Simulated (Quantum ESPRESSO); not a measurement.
Consider InP, space group F-43m.

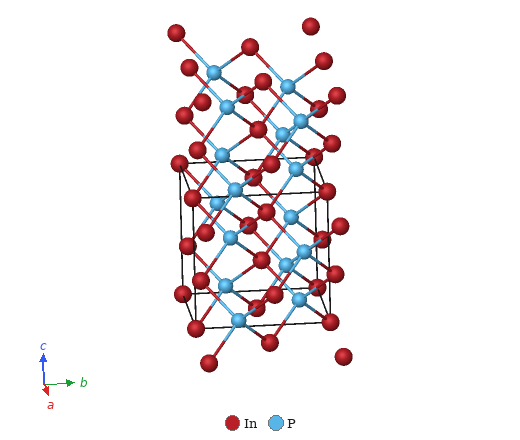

The structure (indium red, phosphorus blue). Bonds to atoms that aren't drawn are left out. 2×1×2 conventional cells are drawn. Some periodic images of atoms are drawn too.

```xyz
2
Lattice="-2.9114 0.0000 2.9114 0.0000 2.9114 2.9114 -2.9114 2.9114 0.0000" Properties=species:S:1:pos:R:3 pbc="T T T"
In    0.0000    0.0000    0.0000
P    -1.4557    1.4557    1.4557
```

Computed with Quantum ESPRESSO 7.5: DFT LDA, scalar-relativistic, plane waves, PseudoDojo norm-conserving pseudopotentials. Settings: cutoff 77 Ry, 8×8×8 k-mesh, fixed occupations, response threshold 1.00e-18, field response on, q point (0, 0, 0).

The database entry behind the starting cell differs from later determinations by our own check (0.1 to 0.3 % short, probably kX units), so it need not match the best structure at ambient conditions.

Give the Born charge (rows field, columns displacement), before the sum rule at this level of theory.

Neutrality makes the Born charges add up to zero. The most electronegative element, P, alone carries negative charge. Mean Born charge (rows field, columns displacement), before the sum rule: In1 2.46, P2 -2.46 e.

Born charge (rows field, columns displacement), before the sum rule (e), principal values of the symmetric part by kind of site:

```
atom  atoms with these values    low  middle   high   mean
 In1                        1   2.46    2.46   2.46   2.46
  P2                        1  -2.46   -2.46  -2.46  -2.46
```

In full for P2:

```
-2.46  0.00  0.00
 0.00 -2.46  0.00
 0.00  0.00 -2.46
```

Measured cost of this study's runs, whether or not they are used above (LDA, InP, 2 atoms, k-mesh 8×8×8, cutoff 77 Ry), all on 4 MPI ranks of Arm Neoverse V1, shared host:

| program | run | wall time |
| --- | --- | --- |
| Quantum ESPRESSO's pw.x | SCF | 16 s |
| Quantum ESPRESSO's ph.x | phonons by linear response | 6.4 min |

Each time is that of one step. Some steps read the files of earlier runs, which need not all be listed here.

[Host names and launcher messages were left out of these logs when they were recorded.]

[Logs are printed without paths, hosts, clocks, repeated set-up lines and the standing remarks that a program may print on its own settings, such as how far it seeks lower states.]

[Hosts, paths, dates, database ids (printed as entryN), source tags and the programs' standing remarks are cut or masked in the printed files.]
